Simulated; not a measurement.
# AlH3+ (doublet): from Hartree-Fock to the top rungs at distance Al1–H3 = 4.190 Å, cc-pVDZ, part 2 of 2

Gaussian basis; cc-pVDZ, core rule «outside noble gas», up to 5 orbitals frozen. The steps go on from the part before.

## Step 8: CCSDT(Q) on UHF

Input file in.yaml:

```yaml
crystal:
  periodic: [false, false, false]
  atoms:
    - {symbol: Al, position_ang: [0.000000, 0.047573, -0.087814]}
    - {symbol: H, position_ang: [0.000000, 0.216615, -1.639012]}
    - {symbol: H, position_ang: [0.000000, 0.501494, 4.077526]}
    - {symbol: H, position_ang: [0.000000, -1.991599, -0.087814]}
basis:
  gaussian: {orbitals: cc-pVDZ}
total_charge: 1
magnetization: {spin_polarized: true, initial_magnetization: 1}
correlation: {method: ccsdt_q, electrons: outside_noble_gas}
```

On the command line:

```sh
$ dft run in.yaml --threads 1 --pin off --events-out ev --progress --plain --max-ram 2393MiB
```

Output:

```text
Functional definition: HF
  name "HF"
  cite "Fock, Z. Phys. 61, 126 (1930) doi:10.1007/BF01340294"
  parent pbe
  exchange = exact_x
  correlation = 0
574 factors; integrals over basis functions are off by at most 2.4e-7 eV
mean field evaluation 1: about -6613.1651 eV, gradient 8.9e0 eV
mean field evaluation 2: about -6613.1660 eV, gradient 8.9e0 eV
mean field evaluation 4: about -6617.0581 eV, gradient 1.9e0 eV
mean field evaluation 8: about -6617.1919 eV, gradient 7.8e-2 eV
mean field evaluation 16: about -6617.7750 eV, gradient 1.2e-1 eV
mean field evaluation 32: about -6617.7834 eV, gradient 3.2e-6 eV
mean field evaluation 64: about -6617.3674 eV, gradient 1.2e0 eV
mean field evaluation 96: about -6617.3330 eV, gradient 2.9e-6 eV
mean field evaluation 128: about -6607.7682 eV, gradient 8.0e0 eV
mean field evaluation 160: about -6615.5234 eV, gradient 2.7e0 eV
mean field evaluation 192: about -6615.9383 eV, gradient 1.0e-1 eV
mean field evaluation 224: about -6614.5838 eV, gradient 6.0e0 eV
mean field evaluation 256: about -6617.7117 eV, gradient 1.1e0 eV
mean field evaluation 288: about -6614.4653 eV, gradient 7.8e-2 eV
mean field evaluation 320: about -6608.5679 eV, gradient 4.7e0 eV
mean field evaluation 352: about -6617.0552 eV, gradient 2.4e0 eV
mean field evaluation 384: about -6614.4650 eV, gradient 4.1e-4 eV
mean field -6617.78342937 eV, -243.1990553348 hartree, gradient 8.2e-6 eV, S^2 1.506647; 14 other end points of the search recorded, 0 dependent functions left out
determinant -6617.78342937 eV, -243.1990553348 hartree, with singles and doubles -6619.38107441 eV, -243.2577677070 hartree
determinant -6617.77497478 eV, -243.1987446342 hartree, with singles and doubles -6619.38024485 eV, -243.2577372210 hartree
determinant -6617.33296801 eV, -243.1825011852 hartree, with singles and doubles -6618.55306656 eV, -243.2273389795 hartree
determinant -6615.93835609 eV, -243.1312501420 hartree, with singles and doubles -6617.84196504 eV, -243.2012064808 hartree
determinant -6614.46501756 eV, -243.0771059498 hartree, with singles and doubles -6615.55200348 eV, -243.1170519458 hartree
determinant -6614.46463357 eV, -243.0770918384 hartree, with singles and doubles -6615.55067821 eV, -243.1170032430 hartree
determinant -6617.78342937 eV, -243.1990553348 hartree, with singles and doubles -6619.50984218 eV, -243.2624998353 hartree
determinant -6617.77497478 eV, -243.1987446342 hartree, with singles and doubles -6619.50857889 eV, -243.2624534101 hartree
determinant -6617.19198096 eV, -243.1773200066 hartree, with singles and doubles -6619.57511656 eV, -243.2648986246 hartree
5 core orbitals not correlated: weight in the atoms' cores, before any rotation towards them, 1.000 or more for the frozen orbitals, at most 0.000 for the correlated occupied ones
reference -6617.78342937 eV, -243.1990553348 hartree; 3, 2 occupied and 25, 26 virtual orbitals, 574 factors
second order -0.95432344 eV of doubles, -0.00000000 eV of singles
cycle   1  -1.21470189 eV  change   -2.6e-1 eV  update   5.8e-2
cycle   2  -1.41279943 eV  change   -2.0e-1 eV  update   4.1e-2
cycle   3  -1.50432538 eV  change   -9.2e-2 eV  update   3.1e-2
cycle   4  -1.59108261 eV  change   -8.7e-2 eV  update   2.5e-2
cycle   5  -1.64956539 eV  change   -5.8e-2 eV  update   2.0e-2
cycle   6  -1.69596949 eV  change   -4.6e-2 eV  update   1.6e-2
cycle   7  -1.76189973 eV  change   -6.6e-2 eV  update   1.2e-2
cycle   8  -1.79743504 eV  change   -3.6e-2 eV  update   8.4e-3
cycle   9  -1.81064888 eV  change   -1.3e-2 eV  update   5.3e-3
cycle  10  -1.82246797 eV  change   -1.2e-2 eV  update   3.1e-3
cycle  11  -1.82801663 eV  change   -5.5e-3 eV  update   1.9e-3
cycle  12  -1.82860426 eV  change   -5.9e-4 eV  update   9.5e-4
cycle  13  -1.82918765 eV  change   -5.8e-4 eV  update   4.2e-4
cycle  14  -1.82908537 eV  change    1.0e-4 eV  update   2.1e-4
cycle  15  -1.82901264 eV  change    7.3e-5 eV  update   1.1e-4
cycle  16  -1.82914689 eV  change   -1.3e-4 eV  update   5.3e-5
cycle  17  -1.82918283 eV  change   -3.6e-5 eV  update   3.1e-5
cycle  18  -1.82921534 eV  change   -3.3e-5 eV  update   2.3e-5
cycle  19  -1.82922116 eV  change   -5.8e-6 eV  update   2.0e-5
cycle  20  -1.82922032 eV  change    8.4e-7 eV  update   1.7e-5
cycle  21  -1.82921915 eV  change    1.2e-6 eV  update   1.4e-5
cycle  22  -1.82922519 eV  change   -6.0e-6 eV  update   1.2e-5
cycle  23  -1.82923700 eV  change   -1.2e-5 eV  update   9.6e-6
cycle  24  -1.82924153 eV  change   -4.5e-6 eV  update   7.9e-6
cycle  25  -1.82923883 eV  change    2.7e-6 eV  update   3.8e-6
cycle  26  -1.82923379 eV  change    5.0e-6 eV  update   3.7e-6
cycle  27  -1.82922960 eV  change    4.2e-6 eV  update   1.7e-6
cycle  28  -1.82922832 eV  change    1.3e-6 eV  update   9.1e-7
cycle  29  -1.82922789 eV  change    4.3e-7 eV  update   3.2e-7
cycle  30  -1.82922753 eV  change    3.6e-7 eV  update   2.2e-7
cycle  31  -1.82922719 eV  change    3.5e-7 eV  update   1.7e-7
cycle  32  -1.82922692 eV  change    2.7e-7 eV  update   1.2e-7
cycle  33  -1.82922670 eV  change    2.2e-7 eV  update   9.5e-8
cycle  34  -1.82922657 eV  change    1.2e-7 eV  update   7.7e-8
perturbative correction -0.00452470 eV, -0.0001662796 hartree
Total energy: -6619.61718065 eV, -243.2664444511 hartree
```

It took 6 s on 1 thread of Arm Neoverse V1, shared host.

From the report: ⟨S²⟩ of the determinant 1.507 (pure doublet: 0.75); correlation -1.8338 eV; T1 0.172; largest double amplitude 0.21. The determinant is far from a pure spin state, so its energy mixes those of several spin states (harmless only where they are near-degenerate, as at dissociation).

## Step 9: CASSCF and MRCISD+Q, 3 electrons in 3 orbitals

in.yaml: that of step 8 with these lines changed.

```diff
@@ -10,3 +10,3 @@
 total_charge: 1
-magnetization: {spin_polarized: true, initial_magnetization: 1}
-correlation: {method: ccsdt_q, electrons: outside_noble_gas}
+magnetization: {spin_polarized: false, initial_magnetization: 1}
+correlation: {method: fic_mrcisd_q, electrons: outside_noble_gas, active_space: {window: {electrons: 3, orbitals: 3}}}
```

The command is unchanged.

Output:

```text
Functional definition: HF
  name "HF"
  cite "Fock, Z. Phys. 61, 126 (1930) doi:10.1007/BF01340294"
  parent pbe
  exchange = exact_x
  correlation = 0
308 factors; integrals over basis functions are off by at most 1.6e-3 eV
mean field evaluation 1: about -6612.5597 eV, gradient 9.9e0 eV
mean field evaluation 2: about -6612.5605 eV, gradient 9.9e0 eV
mean field evaluation 4: about -6616.9229 eV, gradient 3.8e0 eV
mean field evaluation 8: about -6617.1890 eV, gradient 3.1e-1 eV
mean field evaluation 16: about -6617.0981 eV, gradient 2.7e0 eV
mean field -6617.19196296 eV, -243.1773193451 hartree, gradient 2.2e-6 eV, S^2 0.750000; 2 other end points of the search recorded, 0 dependent functions left out
reference -6617.19196296 eV, -243.1773193451 hartree; 8, 7 occupied and 25, 26 virtual orbitals, 308 factors
state -6618.27776030 eV, -243.2172216614 hartree
contracted CI cycle   1: correlation 0.00000000 eV, 0.0000000000 hartree, residual 7.64e0 eV
contracted CI cycle   2: correlation -1.21812676 eV, -0.0447653326 hartree, residual 1.50e0 eV
contracted CI cycle   3: correlation -1.27858136 eV, -0.0469869984 hartree, residual 5.22e-1 eV
contracted CI cycle   4: correlation -1.28960361 eV, -0.0473920585 hartree, residual 2.90e-1 eV
contracted CI cycle   5: correlation -1.29228621 eV, -0.0474906422 hartree, residual 1.26e-1 eV
contracted CI cycle   6: correlation -1.29269985 eV, -0.0475058432 hartree, residual 5.06e-2 eV
contracted CI cycle   7: correlation -1.29275800 eV, -0.0475079801 hartree, residual 1.56e-2 eV
contracted CI cycle   8: correlation -1.29276417 eV, -0.0475082068 hartree, residual 5.92e-3 eV
contracted CI cycle   9: correlation -1.29276507 eV, -0.0475082402 hartree, residual 2.32e-3 eV
contracted CI cycle  10: correlation -1.29276524 eV, -0.0475082463 hartree, residual 9.00e-4 eV
state -6618.27776030 eV, -243.2172216614 hartree; corrected -6619.62885492 eV, -243.2668734727 hartree
Total energy: -6619.62885492 eV, -243.2668734727 hartree
```

Run time: 0.42 s. Hardware: 1 thread of Arm Neoverse V1, shared host.

From the report: 9 determinants; active occupations 1.80, 1.00, 0.20.

## Step 10: CASSCF and NEVPT2, 3 electrons in 3 orbitals

in.yaml: that of step 9 with these lines changed.

```diff
@@ -11,2 +11,2 @@
 magnetization: {spin_polarized: false, initial_magnetization: 1}
-correlation: {method: fic_mrcisd_q, electrons: outside_noble_gas, active_space: {window: {electrons: 3, orbitals: 3}}}
+correlation: {method: sc_nevpt2, electrons: outside_noble_gas, active_space: {window: {electrons: 3, orbitals: 3}}}
```

Launched as before.

Output:

```text
Functional definition: HF
  name "HF"
  cite "Fock, Z. Phys. 61, 126 (1930) doi:10.1007/BF01340294"
  parent pbe
  exchange = exact_x
  correlation = 0
308 factors; integrals over basis functions are off by at most 1.6e-3 eV
mean field evaluation 1: about -6612.5597 eV, gradient 9.9e0 eV
mean field evaluation 2: about -6612.5605 eV, gradient 9.9e0 eV
mean field evaluation 4: about -6616.9229 eV, gradient 3.8e0 eV
mean field evaluation 8: about -6617.1890 eV, gradient 3.1e-1 eV
mean field evaluation 16: about -6617.0981 eV, gradient 2.7e0 eV
mean field -6617.19196296 eV, -243.1773193451 hartree, gradient 2.2e-6 eV, S^2 0.750000; 2 other end points of the search recorded, 0 dependent functions left out
reference -6617.19196296 eV, -243.1773193451 hartree; 8, 7 occupied and 25, 26 virtual orbitals, 308 factors
state -6618.27776030 eV, -243.2172216614 hartree
state -6618.27776030 eV, -243.2172216614 hartree; corrected -6619.18393811 eV, -243.2505230815 hartree
Total energy: -6619.18393811 eV, -243.2505230815 hartree
```

Wall time 0.27 s (1 thread of Arm Neoverse V1, shared host).

From the report: 9 determinants; active occupations 1.80, 1.00, 0.20.

## Step 11: Full CI

in.yaml: that of step 10 with these lines changed.

```diff
@@ -11,2 +11,2 @@
 magnetization: {spin_polarized: false, initial_magnetization: 1}
-correlation: {method: sc_nevpt2, electrons: outside_noble_gas, active_space: {window: {electrons: 3, orbitals: 3}}}
+correlation: {method: fci, electrons: outside_noble_gas}
```

Launched as before.

Output:

```text
Functional definition: HF
  name "HF"
  cite "Fock, Z. Phys. 61, 126 (1930) doi:10.1007/BF01340294"
  parent pbe
  exchange = exact_x
  correlation = 0
574 factors; integrals over basis functions are off by at most 2.4e-7 eV
mean field evaluation 1: about -6612.5596 eV, gradient 9.9e0 eV
mean field evaluation 2: about -6612.5606 eV, gradient 9.9e0 eV
mean field evaluation 4: about -6616.9230 eV, gradient 3.8e0 eV
mean field evaluation 8: about -6617.1890 eV, gradient 3.1e-1 eV
mean field evaluation 16: about -6617.0981 eV, gradient 2.7e0 eV
mean field -6617.19197294 eV, -243.1773197116 hartree, gradient 2.3e-6 eV, S^2 0.750000; 2 other end points of the search recorded, 0 dependent functions left out
mean field evaluation 32: about -6617.1919 eV, gradient 7.8e-2 eV
unrestricted determinant -6617.77497478 eV, -243.1987446342 hartree, S^2 1.5078
5 core orbitals not correlated: weight in the atoms' cores, before any rotation towards them, 1.000 or more for the frozen orbitals, at most 0.000 for the correlated occupied ones
reference -6617.19197294 eV, -243.1773197116 hartree; 3, 2 occupied and 25, 26 virtual orbitals, 574 factors
state -6619.61616690 eV, -243.2664071966 hartree
Total energy: -6619.61616690 eV, -243.2664071966 hartree
```

Run time: 4 s. Hardware: 1 thread of Arm Neoverse V1, shared host.

From the report: 630,336 determinants, symmetry A'.

## Step 12: How many determinants matter

Natural occupations of the FCI state about the gap (report; correlated orbitals 1 to 10): 1.939, 1.811, 1.000, 0.175, 0.030, 0.013, 0.011, 0.005, 0.005, 0.005. The count of effectively unpaired electrons, Σ n²(2 − n)², is 1.24; a single determinant of this spin has 1.

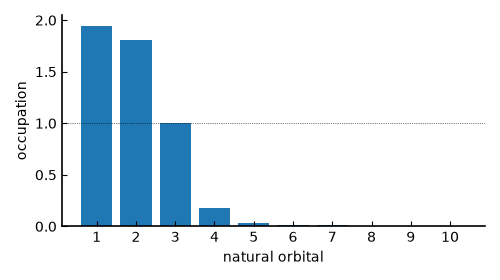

Natural occupations of the FCI state.

## Step 13: Misses and costs

The yardstick is full CI for this spin, exact in this basis with these frozen cores. Rows without a time come out of other runs: HF, MP2 and CCSD of CCSD(T), CCSDT of CCSDT(Q), CASSCF and MRCISD of the multireference runs.

| method | energy from the lowest RHF (meV) | from FCI (meV) | time |
| --- | --- | --- | --- |
| RHF | 0.0 | +2424.2 |  |
| UHF | -591.4 | +1832.8 |  |
| RMP2 | -1606.0 | +818.2 |  |
| UMP2 | -1545.7 | +878.5 |  |
| CISD | -2274.2 | +150.0 | 0.39 s |
| RCCSD | -2359.0 | +65.2 |  |
| UCCSD | -2317.9 | +106.3 |  |
| RCCSD(T) | -2406.1 | +18.1 | 1.1 s |
| UCCSD(T) | -2374.4 | +49.8 | 1.7 s |
| BCCD(T) | -2404.5 | +19.7 | 1.3 s |
| RCCSDT | -2423.5 | +0.7 |  |
| UCCSDT | -2420.7 | +3.5 |  |
| RCCSDT(Q) | -2424.2 | 0.0 | 5 s |
| UCCSDT(Q) | -2425.2 | -1.0 | 6 s |
| CASSCF pair | -1085.8 | +1338.4 |  |
| NEVPT2 pair | -1992.0 | +432.2 | 0.27 s |
| MRCISD pair | -2378.6 | +45.6 |  |
| MRCISD+Q pair | -2436.9 | -12.7 | 0.42 s |
| FCI | -2424.2 | 0 | 4 s |

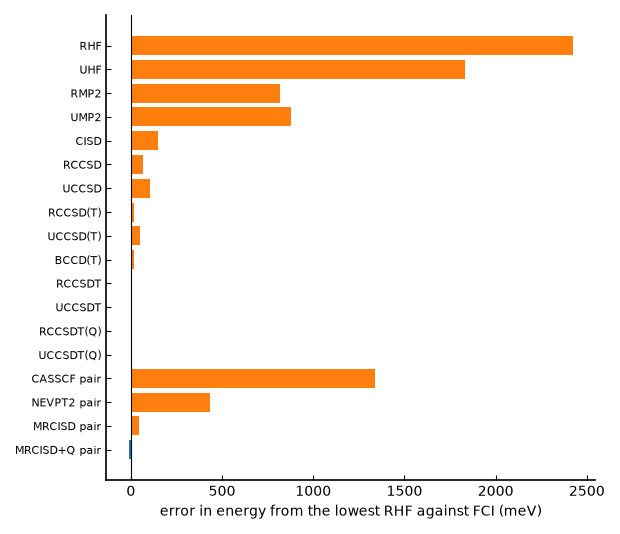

Error of each method against FCI.

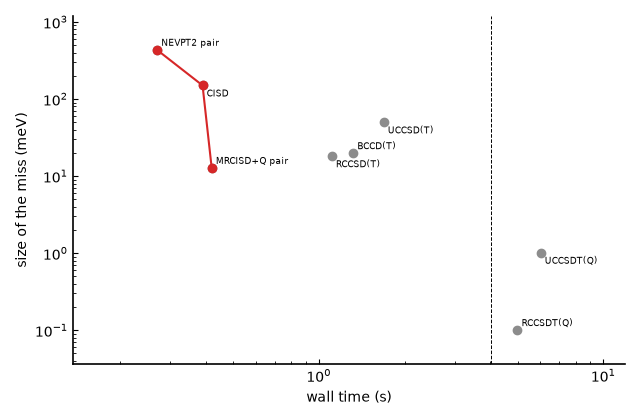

Miss against cost. Red marks the levels that no quicker level drawn beats (of those quicker than the yardstick), and the dashed line is the time of FCI. Misses under 0.1 meV are drawn at that value. Times are from a shared host.

## Step 14: Summary of results

The summary covers parts 1 to 2.

| quantity | value |
| --- | --- |
| FCI below the RHF energy | -2.4242 eV |
| RMP2 from FCI | +818.2 meV |
| UMP2 from FCI | +878.5 meV |
| RCCSD from FCI | +65.2 meV |
| RCCSD(T) from FCI | +18.1 meV |
| UCCSD(T) from FCI | +49.8 meV |
| RCCSDT(Q) from FCI | 0.0 meV |
| UCCSDT(Q) from FCI | -1.0 meV |
| NEVPT2 pair from FCI | +432.2 meV |
| MRCISD+Q pair from FCI | -12.7 meV |
| levels within 1 kcal/mol (43 meV) | RCCSD(T), BCCD(T), RCCSDT, UCCSDT, RCCSDT(Q), UCCSDT(Q), MRCISD+Q pair |
| T1 diagnostic | 0.039 |
| effectively unpaired electrons | 1.24 |

What this shows: RCCSD(T) lands +18.1 meV from the yardstick (0.7 % of the correlation energy). CCSD(T) misses by +18.1 meV on the restricted determinant and by +49.8 meV on the unrestricted one; the two need not hold the same state or core. MRCISD+Q pair falls below full CI: the +Q correction isn't variational, and the cores differ from full CI's. The occupations show some static correlation. Of the multireference levels listed MRCISD+Q pair comes nearest in total energy (-12.7 meV), which doesn't show that its space is the better one. These misses are within one basis, not against nature; the frozen cores of restricted and unrestricted runs differ, which can shift their rows.

For cost: MRCISD+Q pair gets within 12.7 meV in 0.42 s, where FCI took 4 s; the quickest level in the cost chart, NEVPT2 pair, takes 0.27 s and misses by 432.2 meV.
